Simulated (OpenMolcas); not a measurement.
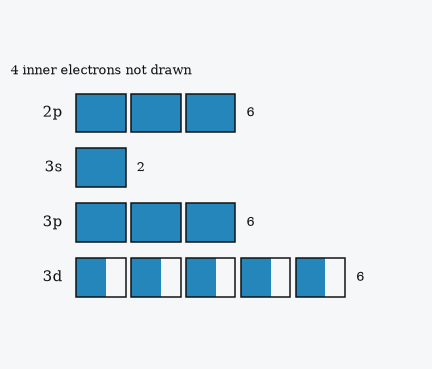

The outer shells of the leading configuration of the lowest level: a box for each of the 2l + 1 orbitals, shaded by the share of the shell that is filled, with the electron count at the right.

# Multiconfigurational calculation: Fe²⁺ (part 1 of 2)

Fe²⁺, among 6 point charges of −1.5 e at 1.95 Å, trigonal prism (D3h), axial distortion 0.87, whose field is part of the energies. Computed at this level: state-averaged CASSCF, active space 6 electrons in the shell 3d, basis ANO-RCC-VDZP, DKH2 scalar Hamiltonian, spin-orbit coupling by RASSI with atomic mean-field integrals (OpenMolcas).

**The program's output (extracts)**
```
--- SEWARD ---
Basis set label: FE.ANO-RCC...5S4P2D1F.

      Electronic valence basis set:
      ------------------
      Associated Effective Charge  26.000000 au
      Associated Actual Charge     26.000000 au
      Nuclear Model: Point charge

      Shell  nPrim  nBasis  Cartesian Spherical Contaminant
         s      21       5        X
         p      15       4        X
         d      10       2                 X
         f       6       1                 X
                  Relativistic Douglas-Kroll-Hess integrals:
                    - DKH order of Hamiltonian: 2
                    - DKH order of Properties : 0
                  Atomic mean-field integrals
--- RASSCF ---
Wave function specifications:
      -----------------------------

      Number of closed shell electrons          18
      Number of electrons in active shells       6
      Max number of holes in RAS1 space          0
      Max nr of electrons in RAS3 space          0
      Number of inactive orbitals                9
      Number of active orbitals                  5
      Number of secondary orbitals              20
      Spin quantum number                      2.0
      State symmetry                             1
Orbital specifications:
      -----------------------

      Symmetry species                           1
                                                 a
      Frozen orbitals                            0
      Inactive orbitals                          9
      Active orbitals                            5
      RAS1 orbitals                              0
      RAS2 orbitals                              5
      RAS3 orbitals                              0
      Secondary orbitals                        20
      Deleted orbitals                           0
      Number of basis functions                 34
      Number of CSFs                             5
      Number of root(s) required                 5
      Iter CI   SX   CI       RASSCF       Energy    max ROT     max BLB   max BLB  Level Ln srch  Step   QN
          iter iter root      energy       change     param      element    value   shift minimum  type update
 Nr of preliminary CI iterations:   1
      Total energies have been shifted. Add                -1000.00 au
        1   1    8    0  -275.36900475    0.00E+00  -7.87E-02   11  24 1  1.76E-01*  0.42   0.00    SX    NO
        2   1    9    0  -275.41064923   -4.16E-02*  4.79E-02    7  20 1  1.29E-01*  0.58   0.00    SX    NO
        3   1    8    0  -275.42124500   -1.06E-02* -2.45E-02    9  22 1 -4.71E-02*  0.50   0.00    SX    NO
        4   1    8    0  -275.42412482   -2.88E-03*  2.31E-02    7  20 1  2.25E-02*  0.53   0.00    SX    NO
        5   1    8    0  -275.42513708   -1.01E-03*  2.08E-02    9  22 1 -1.33E-02*  0.51   1.02    QN   YES
        6   1    8    0  -275.42565864   -5.22E-04*  2.60E-02    9  22 1 -8.13E-03*  0.51   2.33    LS   YES
        7   1    7    0  -275.42590563   -2.47E-04* -8.35E-03   12  16 1  3.92E-03*  0.51   1.06    QN   YES
        8   1    7    0  -275.42599382   -8.82E-05* -4.49E-02   12  16 1  3.80E-03*  0.51   2.50    QN   YES
        9   1    7    0  -275.42626257   -2.69E-04* -2.72E-02    7  20 1  2.98E-03*  0.50   1.65    LS   YES
       10   1    7    0  -275.42630717   -4.46E-05* -1.14E-02    7  20 1  4.14E-03*  0.49   1.03    QN   YES
       11   1    7    0  -275.42636274   -5.56E-05* -1.65E-02   12  25 1  2.38E-03*  0.49   2.50    LS   YES
       12   1    6    0  -275.42640053   -3.78E-05*  3.17E-03   14  17 1  8.59E-04*  0.48   1.24    QN   YES
       13   1    7    0  -275.42640614   -5.60E-06* -1.10E-03    8  21 1 -5.49E-04*  0.48   1.43    QN   YES
       14   1    6    0  -275.42640749   -1.35E-06*  1.95E-04   10  23 1  1.45E-04*  0.48   1.21    QN   YES
       15   1    5    0  -275.42640759   -1.08E-07*  3.35E-05   10  23 1  5.31E-05   0.48   1.17    QN   YES
       16   1    4    0  -275.42640760   -5.68E-09  -1.03E-05    7  20 1  1.22E-05   0.48   1.15    QN   YES
      Convergence after 16 iterations
       17   1    4    0  -275.42640760   -2.48E-10  -1.03E-05    7  20 1  2.54E-06   0.48   1.15    QN   YES
      Natural orbitals and occupation numbers for root  1
      sym 1:   1.000000   1.000000   1.000000   1.000000   2.000000
      Natural orbitals and occupation numbers for root  2
      sym 1:   2.000000   1.000000   1.000000   1.000000   1.000000
      Natural orbitals and occupation numbers for root  3
      sym 1:   1.000000   1.000000   2.000000   1.000000   1.000000
::    RASSCF root number  1 Total energy:  -1275.44868668
::    RASSCF root number  2 Total energy:  -1275.44868668
::    RASSCF root number  3 Total energy:  -1275.43012786
::    RASSCF root number  4 Total energy:  -1275.40226840
::    RASSCF root number  5 Total energy:  -1275.40226838
--- RASSCF ---
Wave function specifications:
      -----------------------------

      Number of closed shell electrons          18
      Number of electrons in active shells       6
      Max number of holes in RAS1 space          0
      Max nr of electrons in RAS3 space          0
      Number of inactive orbitals                9
      Number of active orbitals                  5
      Number of secondary orbitals              20
      Spin quantum number                      1.0
      State symmetry                             1
Orbital specifications:
      -----------------------

      Symmetry species                           1
                                                 a
      Frozen orbitals                            0
      Inactive orbitals                          9
      Active orbitals                            5
      RAS1 orbitals                              0
      RAS2 orbitals                              5
      RAS3 orbitals                              0
      Secondary orbitals                        20
      Deleted orbitals                           0
      Number of basis functions                 34
      Number of CSFs                            45
      Number of root(s) required                45
      Iter CI   SX   CI       RASSCF       Energy    max ROT     max BLB   max BLB  Level Ln srch  Step   QN
          iter iter root      energy       change     param      element    value   shift minimum  type update
 Nr of preliminary CI iterations:   1
      Total energies have been shifted. Add                -1000.00 au
        1   1    9    0  -275.27519544    0.00E+00   9.95E-03   11  24 1 -2.18E-02*  0.49   0.00    SX    NO
        2   1    8    0  -275.27609551   -9.00E-04* -4.04E-03    7  20 1 -2.19E-02*  0.46   0.00    SX    NO
        3   1    8    0  -275.27636171   -2.66E-04*  6.53E-03    9  22 1  5.40E-03*  0.47   0.00    SX    NO
        4   1    8    0  -275.27650931   -1.48E-04* -4.30E-03    8  21 1 -6.32E-03*  0.46   0.00    SX    NO
        5   1    8    0  -275.27661540   -1.06E-04* -1.36E-02   12  16 1  2.26E-03*  0.46   1.67    QN   YES
        6   1    8    0  -275.27681751   -2.02E-04* -1.89E-02    9  22 1  5.54E-03*  0.45   2.50    LS   YES
        7   1    8    0  -275.27696242   -1.45E-04*  1.18E-02    8  21 1  1.00E-02*  0.44   1.35    QN   YES
        8   1    7    0  -275.27704293   -8.05E-05*  7.30E-04    7  20 1  3.75E-03*  0.43   1.21    QN   YES
        9   1    7    0  -275.27705222   -9.29E-06*  3.81E-04   14  17 1 -3.04E-04*  0.43   1.15    QN   YES
       10   1    6    0  -275.27705301   -7.90E-07*  1.77E-04    7  20 1 -2.19E-04*  0.43   1.46    LS   YES
       11   1    6    0  -275.27705310   -8.86E-08* -1.91E-04    7  20 1 -3.85E-04*  0.43   1.00    QN   YES
       12   1    5    0  -275.27705320   -1.04E-07* -9.58E-05    8  21 1 -1.07E-04*  0.43   1.50    LS   YES
       13   1    5    0  -275.27705321   -1.31E-08* -3.69E-05   11  24 1 -4.16E-05   0.43   1.00    QN   YES
       14   1    5    0  -275.27705322   -6.76E-09  -2.64E-05    9  22 1  2.09E-05   0.43   1.78    QN   YES
      Convergence after 14 iterations
       15   1    5    0  -275.27705322   -2.21E-09  -2.64E-05   11  24 1  4.54E-06   0.43   1.78    QN   YES
      Natural orbitals and occupation numbers for root  1
      sym 1:   0.995889   1.006526   1.931267   1.006913   1.059406
      Natural orbitals and occupation numbers for root  2
      sym 1:   1.931259   1.006913   0.995777   1.006526   1.059526
      Natural orbitals and occupation numbers for root  3
      sym 1:   1.871600   0.647998   1.416203   0.648001   1.416199
::    RASSCF root number  1 Total energy:  -1275.34992604
::    RASSCF root number  2 Total energy:  -1275.34992604
::    RASSCF root number  3 Total energy:  -1275.34474702
::    RASSCF root number  4 Total energy:  -1275.34466427
::    RASSCF root number  5 Total energy:  -1275.34225872
::    RASSCF root number  6 Total energy:  -1275.34225871
::    RASSCF root number  7 Total energy:  -1275.33773764
::    RASSCF root number  8 Total energy:  -1275.33773764
::    RASSCF root number  9 Total energy:  -1275.33395977
::    RASSCF root number 10 Total energy:  -1275.32293685
::    RASSCF root number 11 Total energy:  -1275.32271855
::    RASSCF root number 12 Total energy:  -1275.32271855
::    RASSCF root number 13 Total energy:  -1275.31998288
::    RASSCF root number 14 Total energy:  -1275.31998287
::    RASSCF root number 15 Total energy:  -1275.31276974
::    RASSCF root number 16 Total energy:  -1275.31276974
::    RASSCF root number 17 Total energy:  -1275.31265696
::    RASSCF root number 18 Total energy:  -1275.31265696
::    RASSCF root number 19 Total energy:  -1275.31250579
::    RASSCF root number 20 Total energy:  -1275.31232732
::    RASSCF root number 21 Total energy:  -1275.31043182
::    RASSCF root number 22 Total energy:  -1275.31043182
::    RASSCF root number 23 Total energy:  -1275.30991098
::    RASSCF root number 24 Total energy:  -1275.30493915
::    RASSCF root number 25 Total energy:  -1275.30493915
::    RASSCF root number 26 Total energy:  -1275.29415658
::    RASSCF root number 27 Total energy:  -1275.29415657
::    RASSCF root number 28 Total energy:  -1275.28683398
::    RASSCF root number 29 Total energy:  -1275.28657708
::    RASSCF root number 30 Total energy:  -1275.28571151
--- RASSCF ---
Wave function specifications:
      -----------------------------

      Number of closed shell electrons          18
      Number of electrons in active shells       6
      Max number of holes in RAS1 space          0
      Max nr of electrons in RAS3 space          0
      Number of inactive orbitals                9
      Number of active orbitals                  5
      Number of secondary orbitals              20
      Spin quantum number                      0.0
      State symmetry                             1
Orbital specifications:
      -----------------------

      Symmetry species                           1
                                                 a
      Frozen orbitals                            0
      Inactive orbitals                          9
      Active orbitals                            5
      RAS1 orbitals                              0
      RAS2 orbitals                              5
      RAS3 orbitals                              0
      Secondary orbitals                        20
      Deleted orbitals                           0
      Number of basis functions                 34
      Number of CSFs                            50
      Number of root(s) required                50
      Iter CI   SX   CI       RASSCF       Energy    max ROT     max BLB   max BLB  Level Ln srch  Step   QN
          iter iter root      energy       change     param      element    value   shift minimum  type update
 Nr of preliminary CI iterations:   1
      Total energies have been shifted. Add                -1000.00 au
        1   1    7    0  -275.20306071    0.00E+00  -5.59E-03   11  24 1 -1.07E-02*  0.44   0.00    SX    NO
        2   1    7    0  -275.20324508   -1.84E-04* -1.85E-03    7  20 1 -1.11E-02*  0.43   0.00    SX    NO
        3   1    7    0  -275.20328642   -4.13E-05*  2.67E-03    9  22 1  4.11E-03*  0.43   0.00    SX    NO
        4   1    7    0  -275.20330249   -1.61E-05*  9.61E-04    7  20 1 -3.73E-03*  0.43   0.00    SX    NO
        5   1    7    0  -275.20331000   -7.51E-06* -9.85E-04    9  22 1  1.98E-03*  0.43   0.66    QN   YES
        6   1    6    0  -275.20331499   -4.99E-06*  1.43E-03   14  16 1 -4.32E-04*  0.43   1.36    QN   YES
        7   1    6    0  -275.20331719   -2.20E-06*  1.76E-03    7  20 1 -4.02E-04*  0.43   2.24    LS   YES
        8   1    6    0  -275.20331816   -9.73E-07*  8.50E-04    7  20 1 -1.01E-03*  0.43   1.01    QN   YES
        9   1    6    0  -275.20331934   -1.18E-06*  7.35E-04    7  20 1 -4.48E-04*  0.43   1.87    LS   YES
       10   1    5    0  -275.20331966   -3.23E-07* -5.19E-05   10  18 1  5.10E-05   0.42   1.00    QN   YES
       11   1    5    0  -275.20331968   -1.51E-08* -6.22E-05   10  18 1  2.77E-05   0.42   2.08    QN   YES
       12   1    4    0  -275.20331968   -6.43E-09  -7.14E-06    9  22 1 -6.54E-06   0.42   1.04    QN   YES
      Convergence after 12 iterations
       13   1    4    0  -275.20331968   -1.70E-10  -7.14E-06   14  15 1 -3.07E-06   0.42   1.04    QN   YES
      Natural orbitals and occupation numbers for root  1
      sym 1:   1.856981   0.537338   0.927264   1.580515   1.097903
      Natural orbitals and occupation numbers for root  2
      sym 1:   0.537338   1.857355   0.927264   1.579926   1.098118
      Natural orbitals and occupation numbers for root  3
      sym 1:   1.579241   0.609565   0.609565   1.579241   1.622389
::    RASSCF root number  1 Total energy:  -1275.30083686
::    RASSCF root number  2 Total energy:  -1275.30083686
::    RASSCF root number  3 Total energy:  -1275.29933340
::    RASSCF root number  4 Total energy:  -1275.29546740
::    RASSCF root number  5 Total energy:  -1275.29546740
::    RASSCF root number  6 Total energy:  -1275.29109637
::    RASSCF root number  7 Total energy:  -1275.29109637
::    RASSCF root number  8 Total energy:  -1275.28869288
::    RASSCF root number  9 Total energy:  -1275.28866190
::    RASSCF root number 10 Total energy:  -1275.27824475
::    RASSCF root number 11 Total energy:  -1275.27823587
::    RASSCF root number 12 Total energy:  -1275.27719299
::    RASSCF root number 13 Total energy:  -1275.27719299
::    RASSCF root number 14 Total energy:  -1275.27632094
::    RASSCF root number 15 Total energy:  -1275.26913804
::    RASSCF root number 16 Total energy:  -1275.26913804
::    RASSCF root number 17 Total energy:  -1275.26839641
::    RASSCF root number 18 Total energy:  -1275.26822188
::    RASSCF root number 19 Total energy:  -1275.26459529
::    RASSCF root number 20 Total energy:  -1275.26459528
::    RASSCF root number 21 Total energy:  -1275.24235482
::    RASSCF root number 22 Total energy:  -1275.23705057
::    RASSCF root number 23 Total energy:  -1275.23705057
::    RASSCF root number 24 Total energy:  -1275.23505724
::    RASSCF root number 25 Total energy:  -1275.23505724
::    RASSCF root number 26 Total energy:  -1275.23444520
::    RASSCF root number 27 Total energy:  -1275.23444518
::    RASSCF root number 28 Total energy:  -1275.22912102
::    RASSCF root number 29 Total energy:  -1275.22888902
::    RASSCF root number 30 Total energy:  -1275.21884816
```

(Continued in part 2.) Outcome of the run: converged.

Run time: the OpenMolcas run behind this took 25 s (wall time) on one thread (processor not recorded). Launch command: `OMP_NUM_THREADS=1 MOLCAS_MEM=1689 MOLCAS_PROJECT=a pymolcas a.inp > a.log`.
